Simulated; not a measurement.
# Vibrational modes of TiTe₂

TiTe₂ (space group P3̄m1, No. 164). Drawn is one of the zone-centre modes. The arrows give direction and relative size of each atom's displacement. Modes computed with PBE by linear response, at the computed lattice constants.

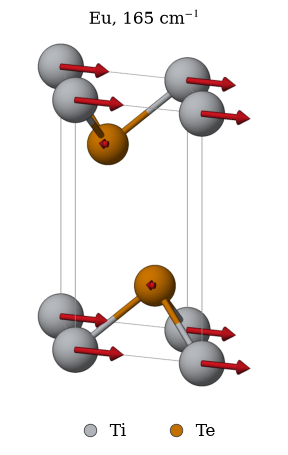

The Eu mode at 165 cm⁻¹ is twofold, so the motion can also point elsewhere; in it Ti has 84 % of the kinetic energy.

Its layers are held together partly by dispersion forces, which PBE leaves out, so spacings and soft modes between them are uncertain.

Cost of the run (DFPT phonons, PBE, TiTe2, 3 atoms, k-mesh 15×15×8, cutoff 420 eV): 2 min of wall time on 4 threads of Arm Neoverse V2, shared host.
